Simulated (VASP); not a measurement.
# What spin-orbit coupling changes in LaAlGe, part 3 of 4

What does spin-orbit coupling change in LaAlGe, and what does it cost? All runs use LDA. Left out of this account: 1 further run (fields: a reference on another mesh). The start is a cell from a database of measured crystal structures.

VASP 6.6.1, plane waves and PAW; the level of theory is named at each step.

Still holding for the runs below: The k-mesh is coarse for a metal.

So far. Step 2 (Bands along the symmetry lines (LDA)): There is no gap at this level. Step 3 (Band structure (LDA + SOC)): There is no gap at this level. Without the coupling there was no gap either. The run took 6.8 times the core time, with 68 spinor bands against 44.

## (4) Total and projected DOS (LDA)

This step: LDA; plane waves and PAW (La, Al, Ge_d) (VASP 6.6.1).

Here the states are counted by energy and projected on the atoms.

Input file INCAR:

```
SYSTEM = LaAlGe
PREC = Accurate
ENCUT = 410
EDIFF = 1E-06
NELM = 100
ISMEAR = -5
SIGMA = 0.05
LREAL = .FALSE.
ALGO = Normal
GGA = CA
NBANDS = 44
LASPH = .TRUE.
LORBIT = 11
LWAVE = .FALSE.
LCHARG = .FALSE.
KPAR = 4
NEDOS = 2001
```

Input file POSCAR:

```
LaAlGe
1.0
    0.0000000000     -4.3360000000      0.0000000000
   -4.3360000000      0.0000000000      0.0000000000
    2.1680000000     -2.1680000000     -7.4140000000
La Al Ge
2 2 2
Direct
    0.0000000000      0.0000000000      0.0000000000
    0.7500000000      0.7500000000      0.5000000000
    0.5823000000      0.4177000000      0.8354000000
    0.3323000000      0.1677000000      0.3354000000
    0.4160000000      0.5840000000      0.1680000000
    0.1660000000      0.3340000000      0.6680000000
```

Input file KPOINTS:

```
Automatic mesh
0
Gamma
6 6 6
0 0 0
```

Potentials, in the order of the species: La, Al and Ge_d (LDA family, release 64).

Run with:

```
$ mpirun -np 4 vasp_std
```

Output:

```text
[... set-up lines as in an earlier step ...]
 entering main loop
       N       E                     dE             d eps       ncg     rms          rms(c)
DAV:   1     0.548438143652E+03    0.54844E+03   -0.18869E+04  2912   0.201E+03
DAV:   2     0.954734887688E+02   -0.45296E+03   -0.40015E+03  2968   0.468E+02
DAV:   3    -0.229087688321E+02   -0.11838E+03   -0.11316E+03  2924   0.193E+02
DAV:   4    -0.337343741083E+02   -0.10826E+02   -0.10610E+02  4148   0.623E+01
DAV:   5    -0.345577519006E+02   -0.82338E+00   -0.82166E+00  5044   0.166E+01    0.565E+00
DAV:   6    -0.344323763128E+02    0.12538E+00   -0.72648E-01  4856   0.446E+00    0.307E+00
DAV:   7    -0.343524956740E+02    0.79881E-01   -0.15205E-01  4296   0.233E+00    0.511E-01
DAV:   8    -0.343512705070E+02    0.12252E-02   -0.22690E-02  5152   0.799E-01    0.162E-01
DAV:   9    -0.343510317682E+02    0.23874E-03   -0.23348E-03  4528   0.290E-01    0.661E-02
DAV:  10    -0.343510515020E+02   -0.19734E-04   -0.20215E-04  4904   0.863E-02    0.385E-02
DAV:  11    -0.343510542430E+02   -0.27410E-05   -0.31619E-05  4800   0.240E-02    0.656E-03
DAV:  12    -0.343510527614E+02    0.14816E-05   -0.35571E-06  3784   0.164E-02    0.285E-03
DAV:  13    -0.343510526948E+02    0.66624E-07   -0.46798E-07  2816   0.590E-03
   1 F= -.34351053E+02 E0= -.34351053E+02  d E =0.000000E+00
 -----------------------------------------------------------------------------
|                                                                             |
|           W    W    AA    RRRRR   N    N  II  N    N   GGGG   !!!           |
|           W    W   A  A   R    R  NN   N  II  NN   N  G    G  !!!           |
|           W    W  A    A  R    R  N N  N  II  N N  N  G       !!!           |
|           W WW W  AAAAAA  RRRRR   N  N N  II  N  N N  G  GGG   !            |
|           WW  WW  A    A  R   R   N   NN  II  N   NN  G    G                |
|           W    W  A    A  R    R  N    N  II  N    N   GGGG   !!!           |
|                                                                             |
|     Tetrahedron method does not include variations of the Fermi             |
|     occupations, so forces and stress will be inaccurate. We suggest        |
|     using a different smearing scheme ISMEAR = 1 or 2 for metals in         |
|     relaxations.                                                            |
|                                                                             |
 -----------------------------------------------------------------------------
```

Run time: 33 s. Hardware: 4 MPI ranks of Intel Xeon 6975P-C (Granite Rapids), shared host; peak memory 1 GiB.

Parts of OUTCAR (step 4):

```text
 Found     30 irreducible k-points:

   NELECT =      56.0000    total number of electrons

 E-fermi :   7.5963

 k-point     1 :       0.0000    0.0000    0.0000
  band No.  band energies     occupation
    ...
     24       5.5459      2.00000
     25       5.9274      2.00000
     26       6.2261      2.00000
     27       6.2261      2.00000
     28       7.1187      2.00000
     29       7.8069      0.00000
     30       7.9302      0.00000
     31       8.6559      0.00000
     32       9.0110      0.00000
     33       9.0110      0.00000
    ...

 k-point     2 :       0.1667    0.0000   -0.0000
  band No.  band energies     occupation
    ...
     24       5.4568      2.00000
     25       5.7595      2.00000
     26       6.2153      2.00000
     27       6.6278      2.00000
     28       7.2440      2.00000
     29       7.9189     -0.00000
     30       8.4257      0.00000
     31       8.5773      0.00000
     32       8.6141      0.00000
     33       8.9385      0.00000
    ...

  Total       -2.7983785     -2.7983785     -3.4190931      0.0000000      0.0000000      0.0000000
  in kB      -32.1651742    -32.1651742    -39.2998038      0.0000000      0.0000000      0.0000000
  external PRESSURE =     -34.5433841 kB  Pullay stress =       0.0000000 kB

 POSITION                                       TOTAL-FORCE (eV/Angst)
 -----------------------------------------------------------------------------------
      0.00000      0.00000      0.00000        -0.000000     -0.000000     -0.070564
     -2.16800     -4.33600     -3.70700         0.000000      0.000000     -0.070564
     -0.00000     -4.33600     -6.19366         0.000000      0.000000      0.043641
     -0.00000     -2.16800     -2.48666        -0.000000     -0.000000      0.043641
     -2.16800     -2.16800     -1.24555        -0.000000      0.000000      0.026922
     -0.00000     -2.16800     -4.95255        -0.000000      0.000000      0.026922
 -----------------------------------------------------------------------------------
    total drift:                               -0.000029      0.000028      0.002420

  FREE ENERGIE OF THE ION-ELECTRON SYSTEM (eV)
  ---------------------------------------------------
  free  energy   TOTEN  =       -34.3510526948 eV

  energy  without entropy=      -34.3510526948  energy(sigma->0) =      -34.35105269

 total charge
# of ion       s       p       d       f       tot
--------------------------------------------------
    1        2.026   5.625   0.803   0.108   8.561
    2        2.026   5.625   0.803   0.108   8.561
    3        0.423   0.403   0.000   0.000   0.826
    4        0.423   0.403   0.000   0.000   0.826
    5        1.118   1.348  10.001   0.000  12.467
    6        1.118   1.348  10.001   0.000  12.467
--------------------------------------------------
tot          7.134  14.752  21.608   0.216  43.710

[... 9 parts as in an earlier step ...]

[... 5 further parts left out ...]
```

At this level the cell is under a tension of 3.5 GPa, so at these settings it is away from equilibrium. With tetrahedra the forces and stress of a metal are not exact derivatives of the energy.

Numbers from this step:

| Item | Value |
| --- | --- |
| electronic steps | 13 |
| bands | 44 |
| irreducible k points | 30 |
| free energy (TOTEN) | -34.35 eV |
| pressure | -3.454 GPa |
| DOS at the Fermi level | 0.01355 states/eV/cell |

The density of states has structure finer than the step of the table below, so its rows give means over 1 eV, whole bins alone (the curve runs from -12.0 to 1.66 eV). Peaks (eV: height): total -8.8: 7.59, -1.4: 7.90, -1.1: 8.52, 1.1: 9.21; Ge p -3.2: 1.17, -2.8: 1.28, -2.3: 1.05, -1.4: 1.80; Al s -9.3: 0.303, -5.9: 1.17, -4.5: 0.359, 0.3: 0.153; Ge s -9.3: 2.45, -8.8: 4.15.

States under -12.0 eV and over 1.7 eV are left out. The density of states by energy, zero at the Fermi level; means over each step; values in states/eV/cell:

```tsv
energy (eV)	total	La f	Ge p	Al s	Ge s
-11	0	0	0	0	0
-10	0.678	3.7e-4	0.00192	0.0485	0.296
-9	3.33	0.00411	0.00782	0.114	1.69
-8	0	0	0	0	0
-7	0	0	0	0	0
-6	1.74	0.00611	0.238	0.343	0.0404
-5	1.16	0.00804	0.185	0.157	0.0669
-4	1.04	0.00756	0.181	0.0898	0.0620
-3	3.78	0.0281	0.868	0.0347	0.0276
-2	3.39	0.0404	0.776	0.0170	0.0118
-1	4.00	0.0805	0.381	0.0229	0.0134
0	2.06	0.224	0.102	0.0499	0.0493
1	6.49	2.70	0.207	0.0819	0.0954
```

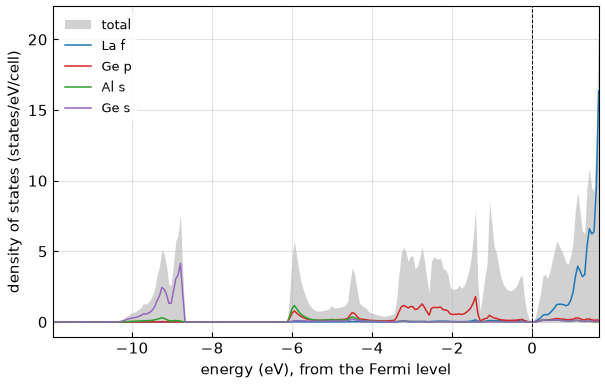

Density of states against energy.

Force by atom:

```tsv
atom	x (eV/Å)	y (eV/Å)	z (eV/Å)	size
La1	0.0000	0.0000	-0.0706	0.0706
La2	0.0000	0.0000	-0.0706	0.0706
Al3	0.0000	0.0000	0.0436	0.0436
Al4	0.0000	0.0000	0.0436	0.0436
Ge5	0.0000	0.0000	0.0269	0.0269
Ge6	0.0000	0.0000	0.0269	0.0269
```

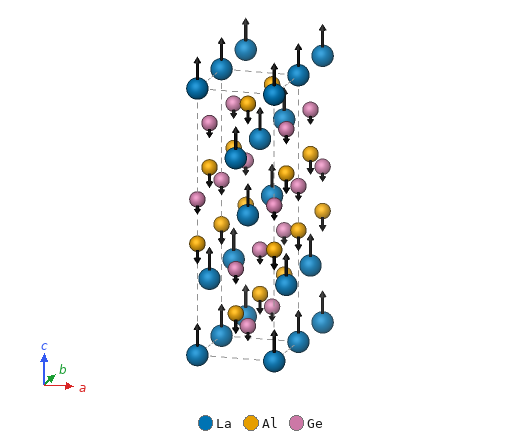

Force as arrows, the longest 0.0706 eV/Å. 1×2×1 conventional cells are drawn. Some periodic images of atoms are drawn too.

## (5) Density of states (LDA + SOC)

This step: LDA, spin-orbit coupling; plane waves and PAW (La, Al, Ge_d) (VASP 6.6.1).

Here the states are counted by energy and projected on the atoms.

INCAR, as its differences from that of step 4:

```diff
@@ -10,4 +10,9 @@
 GGA = CA
-NBANDS = 44
+LNONCOLLINEAR = .TRUE.
+MAGMOM = 0 0 0 0 0 0 0 0 0 0 0 0 0 0 0 0 0 0
+NBANDS = 68
+GGA_COMPAT = .FALSE.
 LASPH = .TRUE.
+LSORBIT = .TRUE.
+LMAXMIX = 6
 LORBIT = 11
```

POSCAR is that of step 4.

KPOINTS is that of step 4.

Run with:

```
$ mpirun -np 4 vasp_ncl
```

Output:

```text
[... set-up lines as in an earlier step ...]
 entering main loop
       N       E                     dE             d eps       ncg     rms          rms(c)
DAV:   1     0.656868388086E+03    0.65687E+03   -0.18795E+04  6704   0.263E+03
DAV:   2     0.185637014060E+03   -0.47123E+03   -0.43649E+03  7888   0.651E+02
DAV:   3    -0.631499614001E+01   -0.19195E+03   -0.18781E+03 10104   0.302E+02
DAV:   4    -0.324850066025E+02   -0.26170E+02   -0.25430E+02 10876   0.128E+02
DAV:   5    -0.347622661257E+02   -0.22773E+01   -0.22274E+01 12024   0.412E+01    0.609E+00
DAV:   6    -0.349455432951E+02   -0.18328E+00   -0.39627E+00 13016   0.151E+01    0.314E+00
DAV:   7    -0.349557998870E+02   -0.10257E-01   -0.94146E-01 11832   0.772E+00    0.719E-01
DAV:   8    -0.349740328427E+02   -0.18233E-01   -0.24605E-01 12992   0.338E+00    0.362E-01
DAV:   9    -0.349801732289E+02   -0.61404E-02   -0.69972E-02 12976   0.180E+00    0.253E-01
DAV:  10    -0.349821336599E+02   -0.19604E-02   -0.20804E-02 13048   0.877E-01    0.123E-01
DAV:  11    -0.349826651971E+02   -0.53154E-03   -0.61513E-03 12112   0.510E-01    0.189E-02
DAV:  12    -0.349828543942E+02   -0.18920E-03   -0.18937E-03 13008   0.233E-01    0.213E-02
DAV:  13    -0.349829072907E+02   -0.52896E-04   -0.56059E-04 12072   0.128E-01    0.146E-02
DAV:  14    -0.349829220260E+02   -0.14735E-04   -0.17825E-04 10168   0.783E-02    0.106E-02
DAV:  15    -0.349829270915E+02   -0.50655E-05   -0.50293E-05  8280   0.403E-02    0.288E-03
DAV:  16    -0.349829285209E+02   -0.14294E-05   -0.15597E-05  6144   0.211E-02    0.401E-03
DAV:  17    -0.349829286732E+02   -0.15225E-06   -0.49254E-06  6216   0.168E-02
   1 F= -.34982929E+02 E0= -.34982929E+02  d E =0.000000E+00  mag=    -0.0000    -0.0000    -0.0000
 [... a notice as in an earlier step ...]
```

It took 4.2 min on 4 MPI ranks; peak memory 2.8 GiB; 16 min of CPU time.

OUTCAR, selected parts (step 5):

```text
   NELECT =      56.0000    total number of electrons

 E-fermi :   7.6044

 k-point     1 :       0.0000    0.0000    0.0000
  band No.  band energies     occupation
    ...
     52       6.1876      1.00000
     53       6.2673      1.00000
     54       6.2673      1.00000
     55       7.1165      1.00000
     56       7.1165      1.00000
     57       7.8077      0.00000
     58       7.8077      0.00000
     59       7.9287      0.00000
     60       7.9287      0.00000
     61       8.6514      0.00000
    ...

  Total       -2.8318563     -2.8318563     -3.4341529      0.0000000      0.0000000      0.0000000
  in kB      -32.5499755    -32.5499755    -39.4729044      0.0000000      0.0000000      0.0000000
  external PRESSURE =     -34.8576185 kB  Pullay stress =       0.0000000 kB

 POSITION                                       TOTAL-FORCE (eV/Angst)
 -----------------------------------------------------------------------------------
      0.00000      0.00000      0.00000         0.000000     -0.000000     -0.070480
     -2.16800     -4.33600     -3.70700         0.000000     -0.000000     -0.070480
     -0.00000     -4.33600     -6.19366         0.000000     -0.000000      0.047492
     -0.00000     -2.16800     -2.48666         0.000000     -0.000000      0.047492
     -2.16800     -2.16800     -1.24555         0.000000      0.000000      0.022988
     -0.00000     -2.16800     -4.95255        -0.000000     -0.000000      0.022988
 -----------------------------------------------------------------------------------
    total drift:                               -0.000028      0.000028      0.002307

  FREE ENERGIE OF THE ION-ELECTRON SYSTEM (eV)
  ---------------------------------------------------
  free  energy   TOTEN  =       -34.9829286732 eV

  energy  without entropy=      -34.9829286732  energy(sigma->0) =      -34.98292867

 Spin-Orbit-Coupling matrix elements
 Ion:    1  E_soc:     -0.6138897
 Ion:    2  E_soc:     -0.6138897
 Ion:    3  E_soc:     -0.0003000
 Ion:    4  E_soc:     -0.0003000
 Ion:    5  E_soc:     -0.0208106
 Ion:    6  E_soc:     -0.0208106

[... 12 parts as in an earlier step ...]

[... 8 further parts left out ...]
```

This step gave:

* electronic steps: 17
* bands: 68
* irreducible k points: 48
* free energy (TOTEN): -34.98 eV
* Fermi energy: 7.604 eV
* pressure: -3.486 GPa
* DOS at the Fermi level: 0.02188 states/eV/cell

On-site spin-orbit energy by atom:

```tsv
atom	on-site spin-orbit energy (eV)
La1	-0.614
La2	-0.614
Al3	0.000
Al4	0.000
Ge5	-0.021
Ge6	-0.021
```

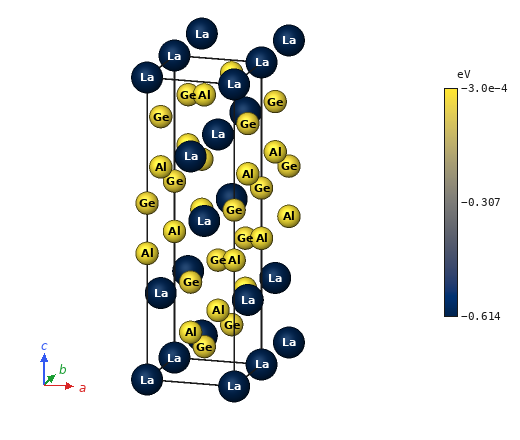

Atoms coloured by on-site spin-orbit energy. 1×2×1 conventional cells are drawn. Some periodic images of atoms are drawn too.

The density of states has structure finer than the step of the table below, so its rows give means over 1 eV, whole bins alone (the curve runs from -12.0 to 0.994 eV). Peaks (eV: height): total -8.8: 7.29, -1.4: 7.62, -1.1: 7.58, 0.6: 5.68; Ge p -3.3: 1.18, -2.7: 1.24, -2.5: 1.05, -1.4: 1.69; La d -1.4: 1.02, -1.1: 1.24, -0.3: 0.805, 0.6: 0.869; Al p -3.3: 0.364, -2.7: 0.381, -2.3: 0.259, -1.1: 0.481.

States under -12.0 eV and over 1.0 eV are left out. The density of states by energy, zero at the Fermi level; means over each step; 7 of 8 lines; values in states/eV/cell:

```tsv
energy (eV)	total	Ge p	La d	La f	Al p	Al s	La p
-11	0	0	0	0	0	0	0
-10	0.677	0.00191	0.00209	3.6e-4	0.00331	0.0483	0.0269
-9	3.32	0.00784	0.0398	0.00409	0.0548	0.114	0.136
-8	0	0	0	0	0	0	0
-7	0	0	0	0	0	0	0
-6	1.74	0.238	0.0576	0.00611	0.0126	0.343	0.0383
-5	1.18	0.189	0.0362	0.00820	0.0363	0.158	0.0209
-4	1.02	0.176	0.0350	0.00733	0.0457	0.0874	0.0146
-3	3.81	0.874	0.221	0.0284	0.265	0.0343	0.0774
-2	3.36	0.772	0.306	0.0405	0.141	0.0168	0.0900
-1	3.97	0.372	0.696	0.0801	0.205	0.0231	0.0897
0	2.08	0.102	0.394	0.231	0.0812	0.0503	0.0132
```

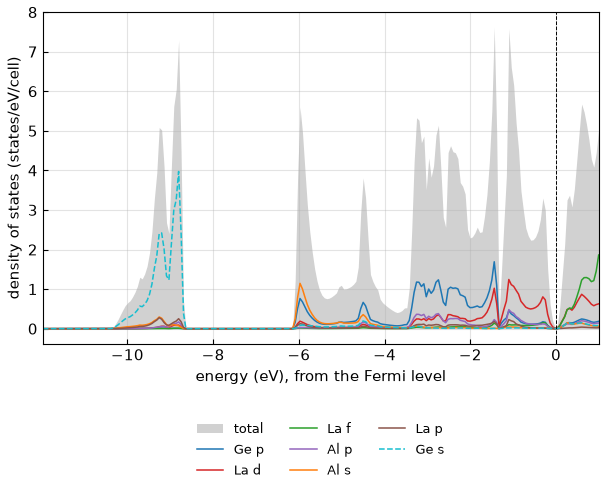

Density of states, plotted against energy.

Force by atom:

```tsv
atom	x (eV/Å)	y (eV/Å)	z (eV/Å)	size
La1	0.0000	0.0000	-0.0705	0.0705
La2	0.0000	0.0000	-0.0705	0.0705
Al3	0.0000	0.0000	0.0475	0.0475
Al4	0.0000	0.0000	0.0475	0.0475
Ge5	0.0000	0.0000	0.0230	0.0230
Ge6	0.0000	0.0000	0.0230	0.0230
```

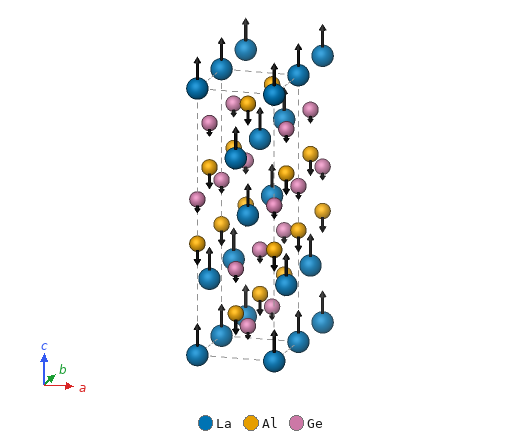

Force as arrows, the longest 0.0705 eV/Å. 1×2×1 conventional cells are drawn. Some periodic images of atoms are drawn too.

The DOS at the Fermi level goes from 0.0136 to 0.0219 states/eV/cell, a number that is sensitive to the mesh. The run took 7.6 times the core time, with 68 spinor bands against 44. Of the states within 0.3 eV of the Fermi level, the largest shares in the PAW spheres are La d 19 %, La f 10 % and Ge p 5 %. The rest lies in smaller channels or between the spheres.

[end of part 3 of 4]

[Lines on the potential files, build, host, timing and source positions are cut from VASP's logs without a mark.]

[Logs are printed without paths, hosts, clocks, repeated set-up lines and the standing remarks that a program may print on its own settings, such as how far it seeks lower states.]

[Hosts, paths, dates, database ids (printed as entryN), source tags and the programs' standing remarks are cut or masked in the printed files.]

[A measured line is paired with the nearest computed mode of its activity, which favours agreement.]

[In band tables of VASP the shares of atoms and orbitals are scaled to a sum of 1 inside the atoms' spheres.]
